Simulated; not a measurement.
# F_C (−1) in a 108-atom cell of SiC (P6_3mc), part 2 of 2

Aim: the structure, spin and electronic states of F_C in SiC (P6_3mc) with charge −1. The model is a cell of 108 host atoms with 1 C taken out and 1 F put in.

Plane-wave PAW DFT, r2SCAN; relaxation and single points of a defect supercell at fixed charge in a uniform background.

So far: Set-up; Relaxation, r2SCAN.

## Step 3: Single point

Level of this step: plane-wave PAW DFT, r2SCAN; single point of a charged defect supercell on the structure relaxed with r2SCAN; PAW set soft_1.

Defect states can disperse in a cell of this size, so the energy is taken again at a 2×2×2 shifted mesh, on the relaxed structure. This run also reports how far each state near the gap is spread, and the spin density at the nuclei.

The sampling is now a 2×2×2 shifted mesh.

File qm1_M2.point/input.yaml:

```yaml
crystal:
  checkpoint: "../qm1_M2.relax.run"
  host: checkpoint
total_charge: -1
basis:
  ecutwfc: 500
  xc_grid: 2
hamiltonian:
  xc: r2scan
  pseudopotentials: { kind: paw, paw: { folder: soft_1 } }
kpoints:
  mp_grid: { grid: [2, 2, 2], shift: [0.5, 0.5, 0.5] }
magnetization:
  spin_polarized: true
  initial_magnetization: 2
  spin_locking: { lock_magnetization: hard }
scf:
  occupations: { method: fermi_dirac, width: 0.01 }
  max_iter: 100
output:
  forces: true
  eigenvalues: true
  charged_corrections:
    epsilon: [7.09, 7.09, 7.35]
    static_epsilon: [10.43, 10.43, 10.95]
    defect_position: [0.555556, 0.444444, 0.541528]
  eigenstates: { localisation: true }
  populations: true
  efg: {}
  band_densities: [{ bands: [v1, v1] }, { bands: [c1, c1] }]
  write_density: true
  write_potential: true
  volumetric_format: npy
checkpoint:
  read: "../qm1_M2.relax.run"
  write: "../qm1_M2.point.run"
  compress: false
  write_wavefunctions: false
  write_every: 100000
```

Started as:

```console
$ dft run input.yaml --threads 4 --pin off --max-ram 15073MiB --backend cpu --events-out ev --progress --plain --runs-dir out
```

Numbers of over 12 decimals in the logs are rounded to 6 here.

The program printed:

```text
[...]
crystal.checkpoint: the structure is that of <dir>, a `relax` run, at its step 15: its result, under r2scan at a charge of -1 e; 108 atoms read, 0 with a starting moment; crystal.structure_sha256 for this input is
[...]
Crystal: 108 atoms, lattice volume = 1116.095 Å³
Basis set: ecut = 500 eV, 28399 PW (Γ), exchange–correlation on 144×144×240 points (8 copies of the dense FFT grid, shifted against one another)
Bands: 327, of which v1, the nominal top of the filled ones, is band 218 counted from 1 (217 counted from 0)
Symmetry: 1 space group operations
[...]
k-points: 4 of 8 (time reversal used)
[...]
Stability of the state it starts from, as read at its close in the collinear treatment: not read, because the mixer in use, unlike msr1, does not test its closes by its own steps (another_mixer); its run was given moments
Starting moments: Σ|m| = 2 μB on 108 of 108 sites; this step starts from the density that it was given
[...]
SCF iter   1: F=—  HF=-48672.492191 eV  |F-HF|=—  |Δ(HF+E_count)|=         —  Δρ=1.51e-3 (↑1.51e-3 ↓1.51e-3)  dr2=9.54e-2  dr2_τ=1.09e-3  dr2_m=2.22e-3  M=2.000 μB ∫|m|=2.117 μB  β_m=1.20  ethr=2.23e-5  ⟨swp⟩=7.8  Hψ=20031  notcnv=0
[...]
spin=Collinear: Kerker preconditioning applied to the charge; magnetization (m = ρ↑ − ρ↓) channel mixes plain (no charge-response kernel on spin).
SCF iter   2: F=—  HF=-48672.507222 eV  |F-HF|=—  |Δ(HF+E_count)|=   1.50e-2  Δρ=1.08e-3 (↑1.08e-3 ↓1.08e-3)  dr2=6.21e-2  dr2_τ=1.10e-4  dr2_m=1.77e-4  M=2.000 μB ∫|m|=2.122 μB  β_m=1.20  ethr=2.19e-5  ⟨swp⟩=4.2  Hψ=5670  notcnv=0  κ⁻¹=1.0e0(r=1)
[...]
SCF iter  12: F=-48672.507749 eV  HF=-48672.507749 eV  |F-HF|=1.39e-9  |Δ(HF+E_count)|=   3.45e-9  Δρ=5.05e-7 (↑5.05e-7 ↓4.65e-7)  dr2=1.07e-8  dr2_τ=3.94e-11  dr2_m=3.66e-10  M=2.000 μB ∫|m|=2.130 μB  ethr=8.03e-12  ⟨swp⟩=8.0  Hψ=12599  notcnv=0
SCF 1 converged in 12 iterations: F = -48672.507749 eV  dr2 = 1.07e-8
[...]
this state was not tested for a lower state beside it, because the mixer in use, unlike msr1, does not test its closes by its own steps (another_mixer; see scf.mixing.algorithm and scf.lower_state_search)
SCF converged after 12 iterations
Magnetization: 2.0000 μB (219.0000 up, 217.0000 down)
Absolute magnetization: 2.1354 μB (∫|ρ↑−ρ↓|, with the PAW one-centre terms)
[...]
Per-site moments (μB) at R_I (Å): [(0.00188458, 0.775521), (0.00293039, 0.774590), (0.0026532, 0.775626), [... 105 left out ...]
Free energy (F): -48672.507749 eV
[...]
Internal energy: -48672.503274 eV  (E = F + TS)
E sigma→0 (E₀):  -48672.505511 eV
Entropy (-TS):   -0.004475 eV (-0.041 meV/atom)
Fermi energy:    12.079957 (↑ 12.156270, ↓ 10.840204) eV
[...]
--- Forces (eV/Å), atoms counted from 1 ---
  atom   1  Si     0.06007981    -0.05113313     0.08197932
  atom   2  Si     0.01260178     0.01986926     0.00859842
  [... 20 atoms left out ...]
  atom  23  C     -0.03106405     0.04483152     0.02879256
  [... 23 atoms left out ...]
  atom  47  C     -0.06574777     0.14020688    -0.02092354
  [... 3 atoms left out ...]
  atom  51  Si     0.07024325    -0.25657655     0.23251571
  [... 1 atom left out ...]
  atom  53  Si     0.00409673     0.05870872    -0.11090657
  [... 2 atoms left out ...]
  atom  56  C      0.05537039    -0.09326141    -0.06358299
  [... 2 atoms left out ...]
  atom  59  F      0.06961918    -0.02753046     0.07018060
  [... 29 atoms left out ...]
  atom  89  Si     0.02554689    -0.10553852    -0.00001307
  [... 3 atoms left out ...]
  atom  93  C     -0.11427254     0.02101868    -0.16205912
  [... 7 atoms left out ...]
  atom 101  Si    -0.21830100    -0.02816049    -0.22581192
  [... 5 atoms left out ...]
  atom 107  C      0.04421703    -0.00681582     0.04217430
  [... 1 atom left out ...]
  max |Σ_I F_I| component: 4.90e-2 eV/Å
--- PAW observables at the nuclei: V_zz in 10²¹ V/m², potentials from the cell's mean, atoms counted from 1 ---
  [... 44 lines on atoms farther from the defect left out ...]
  atom  23  C  V_zz =    +0.352858   η = 0.8937   by run symmetry: allowed
            electrostatic potential = -418.700527 V   contact ρ = 865.654960 e/Å³   contact ρ_s (e/Å³): all electrons +0.182586, valence +0.174825
  [... 46 lines on atoms farther from the defect left out ...]
  atom  47  C  V_zz =    +0.539437   η = 0.6199   by run symmetry: allowed
[...]
atom  51  Si V_zz =    +2.279089   η = 0.8234   by run symmetry: allowed
[...]
atom  53  Si V_zz =    -2.644144   η = 0.7756   by run symmetry: allowed
[...]
atom  56  C  V_zz =    +1.107390   η = 0.1478   by run symmetry: allowed
[...]
atom  59  F  V_zz =   +13.440050   η = 0.1051   by run symmetry: allowed
[...]
atom  89  Si V_zz =    +8.436810   η = 0.1361   by run symmetry: allowed
[...]
atom  93  C  V_zz =    +0.943722   η = 0.2534   by run symmetry: allowed
[...]
atom 101  Si V_zz =    +6.002254   η = 0.1352   by run symmetry: allowed
[...]
atom 107  C  V_zz =    +0.538459   η = 0.9402   by run symmetry: allowed
[...]
F Makov-Payne    = n/a  (the rows are of the electrons' constant alone; dft place-levels tells what screens the charge)
[...]
--- Band table (eV; the first three rows and the last of 8) ---
[...]
[... further k-points left out ...]
--- Löwdin populations: 108 sites ---
  site symbol       q [e]    m [muB]
     0     Si      2.9416     0.0080
     1     Si      2.9570     0.0126
  [... 20 atoms left out ...]
    22      C      4.9803     0.0124
  [... 23 atoms left out ...]
    46      C      4.9874     0.0173
  [... 3 atoms left out ...]
    50     Si      3.2658     0.0520
  [... 1 atom left out ...]
    52     Si      3.2561     0.0471
  [... 2 atoms left out ...]
    55      C      4.9426     0.0107
  [... 2 atoms left out ...]
    58      F      7.4324     0.0247
  [... 29 atoms left out ...]
    88     Si      2.7723     0.0631
  [... 3 atoms left out ...]
    92      C      4.9348     0.0133
  [... 7 atoms left out ...]
   100     Si      3.0839     0.4381
  [... 5 atoms left out ...]
   106      C      4.9757    -0.0007
  [... 1 atom left out ...]
  spilling = 0.010654 (of n_electrons = 436.000000)
--- Band densities, each state counted as filled ---
  window                                       electrons  max residual (eV)  cut levels
  bands: [v1, v1]                    1.000000 + 1.000000             3.0e-4           0
  bands: [c1, c1]                    1.000000 + 1.000000             1.8e-4           0
```

It took 11 min on 4 threads of Arm Neoverse V1, shared host; peak memory 9.3 GiB.

Under r2SCAN at a 2×2×2 shifted mesh the largest force component on this structure is 0.26 eV/Å, so it isn't at rest in these settings.

From eigenstates.tsv, first k-point; energies on the run's zero. The participation number counts the atoms that a state is spread over, of 108; bands count from 0.

| spin | band | energy (eV) | occupation | participation | largest share on | share |
| --- | --- | --- | --- | --- | --- | --- |
| down | 211 | 8.722 | 1.00 | 68.8 | C32 | 0.03 |
| down | 212 | 8.805 | 1.00 | 78.4 | C56 | 0.02 |
| down | 213 | 8.906 | 1.00 | 74.3 | C94 | 0.03 |
| down | 214 | 8.947 | 1.00 | 75.3 | C55 | 0.02 |
| down | 215 | 9.063 | 1.00 | 76.0 | C31 | 0.02 |
| down | 216 | 9.675 | 1.00 | 11.1 | Si51 | 0.19 |
| down | 217 | 12.035 | 0.00 | 41.1 | Si101 | 0.09 |
| down | 218 | 12.249 | 0.00 | 96.6 | Si28 | 0.02 |
| down | 219 | 12.434 | 0.00 | 69.8 | Si88 | 0.03 |
| down | 220 | 12.597 | 0.00 | 90.6 | Si53 | 0.02 |
| down | 221 | 12.719 | 0.00 | 39.6 | Si53 | 0.10 |
| up | 213 | 8.891 | 1.00 | 73.6 | C94 | 0.03 |
| up | 214 | 8.931 | 1.00 | 73.8 | C55 | 0.03 |
| up | 215 | 9.049 | 1.00 | 75.7 | C31 | 0.02 |
| up | 216 | 9.551 | 1.00 | 12.9 | Si51 | 0.17 |
| up | 217 | 11.435 | 1.00 | 13.6 | Si101 | 0.23 |
| up | 218 | 12.149 | 0.68 | 96.7 | Si51 | 0.03 |
| up | 219 | 12.337 | 0.00 | 67.3 | Si88 | 0.03 |
| up | 220 | 12.473 | 0.00 | 85.2 | Si53 | 0.04 |
| up | 221 | 12.560 | 0.00 | 44.0 | Si51 | 0.08 |
| up | 222 | 12.708 | 0.00 | 71.0 | Si53 | 0.05 |
| up | 223 | 12.900 | 0.00 | 71.3 | Si101 | 0.05 |

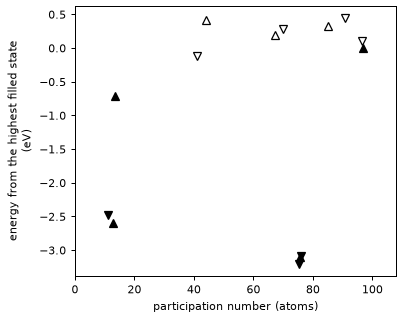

States next to the filling edge at the first k-point: energy against spread. Filled marks are occupied, open marks empty; triangles up and down are the spins.

Valence electrons by atom (Löwdin), nearest atoms first, with the excess over far atoms of the same element, which can also hold differences between inequivalent host sites (the log counts sites from 0):

| atom | distance from the centre (Å) | electrons | excess |
| --- | --- | --- | --- |
| F59 | 0.89 | 7.432 | - |
| Si53 | 1.81 | 3.256 | 0.302 |
| Si51 | 1.85 | 3.266 | 0.312 |
| Si101 | 2.13 | 3.084 | 0.130 |
| Si89 | 2.25 | 2.772 | -0.182 |
| C56 | 2.93 | 4.943 | -0.039 |
| C93 | 2.95 | 4.935 | -0.047 |
| C47 | 3.03 | 4.987 | 0.006 |

The largest moments in the atoms' spheres: Si101 0.09, F59 0.03, C11 0.02, C45 0.02, Si77 0.02, C71 0.01 μB.

Isotropic hyperfine couplings from the contact spin densities (Fermi contact term with core polarisation, no dipolar part), the largest:

| atom | isotope | distance from the centre (Å) | contact spin density (e/Å³) | A (MHz) |
| --- | --- | --- | --- | --- |
| F59 | 19F | 0.89 | 1.22 | 379.3 |
| Si101 | 29Si | 2.13 | 2.31 | -151.8 |
| Si77 | 29Si | 4.72 | 0.610 | -40.2 |
| C71 | 13C | 3.15 | 0.407 | 33.9 |
| C11 | 13C | 3.11 | 0.289 | 24.1 |
| Si50 | 29Si | 3.11 | 0.363 | -23.9 |
| Si51 | 29Si | 1.85 | 0.330 | -21.7 |
| Si89 | 29Si | 2.25 | 0.320 | -21.1 |
| C45 | 13C | 3.13 | 0.250 | 20.8 |
| C47 | 13C | 3.03 | 0.219 | 18.3 |

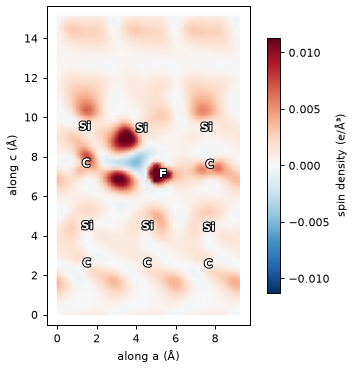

Spin density in the ac plane at fractional y = 0.444, through the centre, with atoms of Si and C and F within 0.45 Å of it.

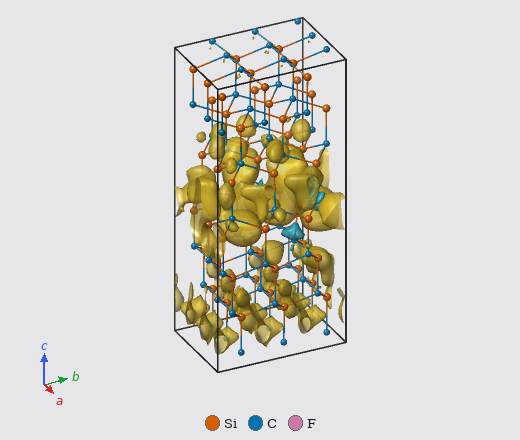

Surfaces of spin density = ±0.0038 e/Å³, which hold about 50 % of the integral of its size. The two colours are the two signs. Bonds to atoms that aren't drawn are left out.

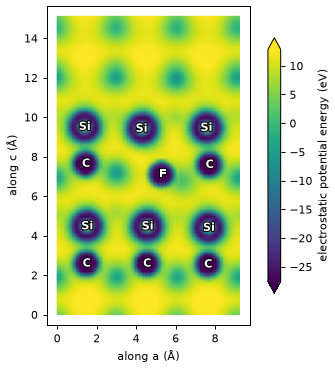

Electrostatic potential energy in the ac plane at fractional y = 0.444, through the centre, with atoms of Si and C and F within 0.45 Å of it. With pseudopotentials it is smooth inside the atoms' cores, unlike the true potential.

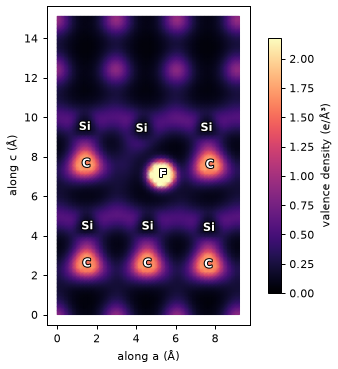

Valence density in the ac plane at fractional y = 0.444, through the centre, with atoms of Si and C and F within 0.45 Å of it. It is the smooth field of the valence electrons, not physical close to the nuclei.

From the caveats of place-levels on the r2SCAN run of this state at a 2×2×2 shifted mesh, each cut to its opening words:

- charge −1 (2 μB): it parts from the run at its places by a charge that spreads by about 3.7 Å along one vector (1.4 Å or more is wide), by its potential at epsilon [7.09, 7.09, [...]
- charge −1 (2 μB): its alignment with the host at atomic sites is doubtful: the mean over the far sites moves by -0.1035 eV from their farther parts to their nearer, more than [...]
- charge −1 (2 μB): the host's ions (past the first shell or, of a walk that freed a part, those that it held) aren't shown at rest: they stand up to 0.156 Å off their sites, 0.43 [...]
- charge −1 (2 μB): its moments are held at its close (magnetization.spin_locking), by a field of 0.076 eV a Bohr magneton, and its energy and levels are of the state that this [...]
- charge −1 (2 μB): flagged: stability check not made

## Step 4: Outcome

| Item | Value |
| --- | --- |
| charge | −1 |
| total moment | 2.00 μB, locked in the input |
| energy over the lowest state of this charge, uncorrected | 0.30 eV |
| energy gained in the first finished relaxation of this state as set up | 6.55 eV, from the randomly displaced start |
| largest displacement from the ideal sites | 0.89 Å |
| neighbours of F59 | Si 1.65, Si 2.01, Si 2.49, C 2.50, Si 2.52, C 2.53 Å |
| move of F59 off its site | 0.89 Å |
| states at the filling edge | filled in part |

What this shows: At charge −1 the cell relaxes by 6.55 eV from its start (a figure that depends in part on that start) in its first finished relaxation; after the last one (r2SCAN) atoms stand up to 0.89 Å from the ideal sites. place-levels (r2SCAN) holds charge −1 at 0 μB (lowest) and 2 μB (0.25 eV over the lowest), and puts (0/−1) at 2.59 eV (with band filling) above the valence top, with a gap of 2.37 eV. Another run of this charge, with another spin or start, lies 0.30 eV lower under r2SCAN at a 2×2×2 shifted mesh, so this is not the ground state. The energy fell by 6.554 eV from the randomly displaced start; against the sites as typed, F59 ends farthest off, by 0.89 Å, once the mean shift is taken out. F59 ends 0.89 Å from where it was put, so the defect's name tells the start alone. Under r2SCAN at a 2×2×2 shifted mesh, some levels at the filling edge are filled in part, under a smearing of 0.01 eV. Under r2SCAN the spin or a carrier reads as spread out; as far as it is, those hyperfine couplings shrink as the cell grows and aren't those of a centre alone. Limits: r2SCAN makes the gap too small and tends to spread out bound carriers; force components of up to 0.26 eV/Å remain in a run at the final settings.

[Logs are printed without paths, hosts, clocks, repeated set-up lines and the standing remarks that a program may print on its own settings, such as how far it seeks lower states.]

[Hosts, paths, dates, database ids (printed as entryN), source tags and the programs' standing remarks are cut or masked in the printed files.]

[A defect's name tells the site on which it was built; relaxed atoms can leave that site.]

[For some hosts the program warned that the k-mesh of the response run may be too coarse for force constants and the static dielectric constant; such warnings are not shown here.]
